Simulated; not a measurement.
# MoSO: electron bands

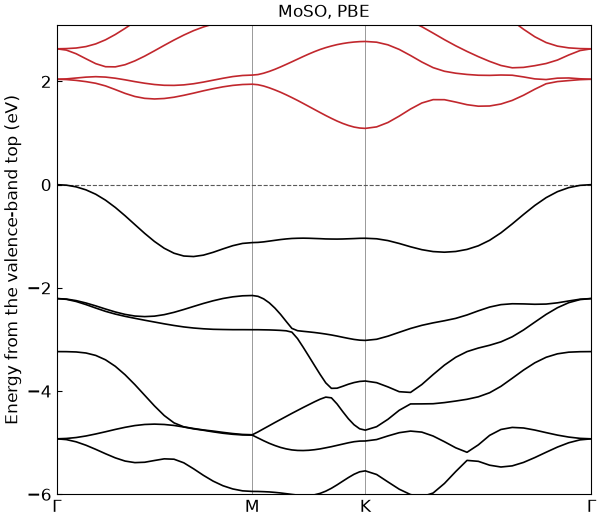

A single layer of MoSO with a hexagonal cell, 2.8 Å from its lowest to its highest nuclei; a = 3.000 Å in the plane. The plot shows bands computed with PBE (a plane-wave cutoff of 420 eV and 10 × 10 × 1 k-points). Zero is the top of the valence band.

Along this path the valence-band top lies at Γ and the conduction-band bottom at K. That makes an indirect gap of 1.09 eV. Vertical transitions start at 2.04 eV, at Γ. The uppermost valence band stands alone and spans 1.4 eV. Gaps from PBE tend to fall short of measured ones, often by a third or more. The run leaves out spin–orbit coupling, which splits some of these bands by up to a few tenths of an eV.

| point | highest filled (eV) | lowest empty (eV) | difference (eV) |
| --- | --- | --- | --- |
| Γ | 0.00 | 2.04 | 2.04 |
| M | −1.12 | 1.95 | 3.07 |
| K | −1.04 | 1.09 | 2.13 |

Run time: 4.8 s on 4 threads of Arm Neoverse V2, shared host (SCF and bands, PBE, MoSO, 3 atoms, k-mesh 10×10×1, cutoff 420 eV).
